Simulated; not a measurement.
# HfNiS4: what a guessed cell relaxes into

The task: take a trial cell of HfNiS4 to zero force and stress.

Method: DFT PBE, scalar-relativistic, plane waves, PAW.

## Step 1: Starting point

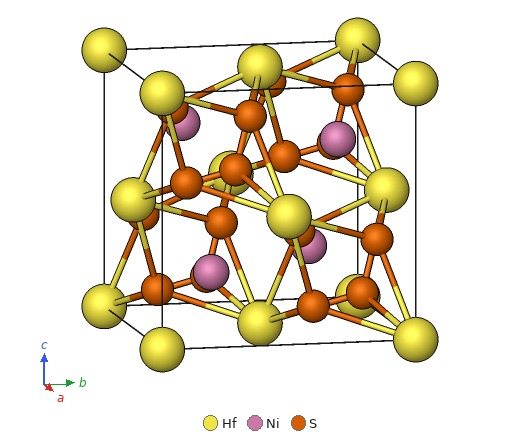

Start, viewed slightly off an axis; hafnium yellow, nickel pink, sulfur orange. Atoms on the faces are drawn again on the opposite ones. The cell drawn here is the conventional one.

Structure file:

```cif
data_structure
_symmetry_space_group_name_H-M 'F-43m'
_symmetry_Int_Tables_number 216
_cell_length_a 7.7015
_cell_length_b 7.7015
_cell_length_c 7.7015
_cell_angle_alpha 90.000
_cell_angle_beta 90.000
_cell_angle_gamma 90.000
_cell_volume 456.81
loop_
_atom_site_label
_atom_site_type_symbol
_atom_site_symmetry_multiplicity
_atom_site_Wyckoff_symbol
_atom_site_fract_x
_atom_site_fract_y
_atom_site_fract_z
_atom_site_occupancy
Hf1 Hf 4 a 0.00000 0.00000 0.00000 1
Ni1 Ni 4 d 0.25000 0.25000 0.75000 1
S1 S 16 e 0.37556 0.12444 0.12444 1
```

A structure generator made this guess: species swapped into a database cell of CeInPt4 (F-43m, No. 216), with Hf on the Ce sites, Ni on the In sites and S on the Pt sites. Its size is a rough estimate.

## Step 2: A first look at the guess

The input, input.yaml:

```yaml
crystal:
  lattice:
    - [0.0, 3.85077242, 3.85077242]
    - [3.85077242, 0.0, 3.85077242]
    - [3.85077242, 3.85077242, 0.0]
  atoms:
    - { symbol: Hf, position: [0.0, 0.0, 0.0] }
    - { symbol: Ni, position: [0.25, 0.25, 0.25], spin: 2.0 }
    - { symbol: S, position: [0.62443975, 0.12668075, 0.62443975] }
    - { symbol: S, position: [0.62443975, 0.62443975, 0.12668075] }
    - { symbol: S, position: [0.62443975, 0.62443975, 0.62443975] }
    - { symbol: S, position: [0.12668075, 0.62443975, 0.62443975] }
basis:
  ecutwfc: 420
kpoints:
  mp_grid: { grid: [4, 4, 4] }
hamiltonian:
  xc: pbe
scf:
  occupations: { method: gaussian, width: 0.1 }
  lower_state_search: "off"
output:
  forces: true
  stress: true
  eigenvalues: true
  populations: true
magnetization:
  spin_polarized: true
```

Command:

```console
$ dft run input.yaml --threads 1 --pin off --max-ram 2560MiB --backend cpu --events-out ev --progress --plain --runs-dir out
```

Log, shortened:

```text
[...]
SCF converged after 35 iterations
Magnetization: 1.0586 μB (34.5293 up, 33.4707 down)
Absolute magnetization: 1.0820 μB (∫|ρ↑−ρ↓|, with the PAW one-centre terms)
Spin contamination: 0.0357 ħ² per cell (⟨S²⟩ above its minimum at these occupations)
Per-site moments (μB) at R_I (Å): [(-0.01061673351580122, 1.3176080171379227), (0.6336104579007341, 1.316534729404433), (0.08638836364264266, 1.1181650784603434), (0.08638836364264277, 1.1181650784603434), (0.08638836364264266, 1.1181650784603434), (0.0863883636426428, 1.1181650784603434)]
Free energy (F): -25164.080022 eV
[...]
E sigma→0 (E₀):  -25164.057157 eV
Entropy (-TS):   -0.045730 eV (-7.622 meV/atom)
[...]
  atom   4  S     -0.00230138    -0.00230138     0.00230138
  atom   5  S      0.00230138     0.00230138     0.00230138
  atom   6  S      0.00230138    -0.00230138    -0.00230138
[...]
--- Stress (GPa, compression-positive) ---
       -9.843468      -0.000000       0.000000
       -0.000000      -9.843468      -0.000000
        0.000000      -0.000000      -9.843468
  P = ⅓ Tr σ = -9.8435 GPa (-98.435 kbar)
--- Band table (eV; the first three rows and the last of 16) ---
[...]
--- Löwdin populations: 6 sites ---
  site symbol       q [e]    m [muB]
     0     Hf     25.3443    -0.0076
     1     Ni     17.6669     0.6531
     2      S      6.1197     0.1024
     3      S      6.1197     0.1024
     4      S      6.1197     0.1024
     5      S      6.1197     0.1024
  spilling = 0.007501 (of n_electrons = 68.000000)
```

Wall time 26 s (1 thread of Arm Neoverse V1, shared host); peak memory 0.4 GiB.

By site:

| atom | moment in the atom's sphere (μB) | Löwdin electrons |
| --- | --- | --- |
| Hf1 | -0.01 | 25.34 |
| Ni2 | 0.63 | 17.67 |
| S3 | 0.09 | 6.12 |
| S4 | 0.09 | 6.12 |
| S5 | 0.09 | 6.12 |
| S6 | 0.09 | 6.12 |

The Löwdin counts miss 0.51 of the 68 electrons, which the atomic orbitals do not span, so they are no charges.

From the probe: pressure -9.8 GPa, largest force 0.00 eV/Å, gap on this mesh none (metal). A cheap, loose relaxation comes first.

(Part 1 of 3 ends here.)
